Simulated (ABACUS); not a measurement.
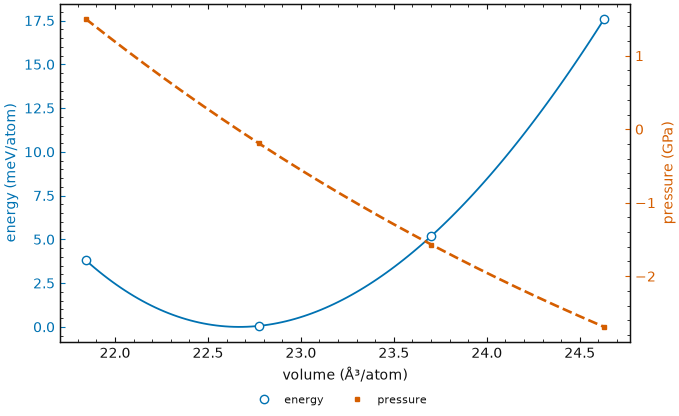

**Figure.** Energy and pressure against volume for Mg, space group P6_3/mmc (No. 194).

A third-order Birch–Murnaghan fit gives V0 = 22.67 Å³/atom, B0 = 38.1 GPa and B′ = 4.0. The energy is 3.81 meV/atom at volume 21.84 Å³/atom and 17.58 meV/atom at 24.63 Å³/atom; the lowest computed point is at volume 22.77 Å³/atom (0.06 meV/atom). The pressure falls from 1.50 GPa at volume 21.84 Å³/atom to −2.69 GPa at 24.63 Å³/atom, and changes sign near 22.67 Å³/atom.

Method: DFT in plane waves or numerical atomic orbitals with pseudopotentials, no spin polarisation; energies at scaled volumes of the given cell, shape and fractions fixed, counted from the fit's minimum, third-order Birch-Murnaghan fit (ABACUS 3.10.1). Level: PBEsol.

```
         setting              value
          k mesh              8×8×4
     occupations        Fermi–Dirac
  smearing width            0.05 eV
      potentials  SPMS ONCV 1.0 PBE
     wave cutoff            1143 eV
  density cutoff            4572 eV
program settings           basis pw
```

Cell as given: a = 3.209 Å, b = 3.209 Å, c = 5.210 Å, α = 90.00°, β = 90.00°, γ = 120.00°; 2 atoms.

Keep in mind: shape and atomic fractions are frozen while scaling, which makes layered, chain and framework solids too stiff.

Input file:
```
INPUT_PARAMETERS
suffix              Mg
calculation         scf
basis_type          pw
pseudo_dir          ./
symmetry            1
dft_functional      pbesol
ecutwfc             84
pseudo_rcut         10
nspin               1
nbands              14
ks_solver           dav
smearing_method     fd
smearing_sigma      0.00367493
scf_thr             1e-08
scf_nmax            100
mixing_type         broyden
mixing_beta         0.7
cal_force           1
cal_stress          1
kpar                4
```

Run as:
```bash
OMP_NUM_THREADS=1 mpirun -np 4 abacus > log
```

Cost: 5 timed runs behind this (PBEsol equation of state; inputs of 2 atoms) took 6 to 26 s of wall time each (median 6.7 s), on 4 MPI ranks of Intel Xeon Platinum 8488C (Sapphire Rapids). The hosts were shared with other jobs, which can slow a run.
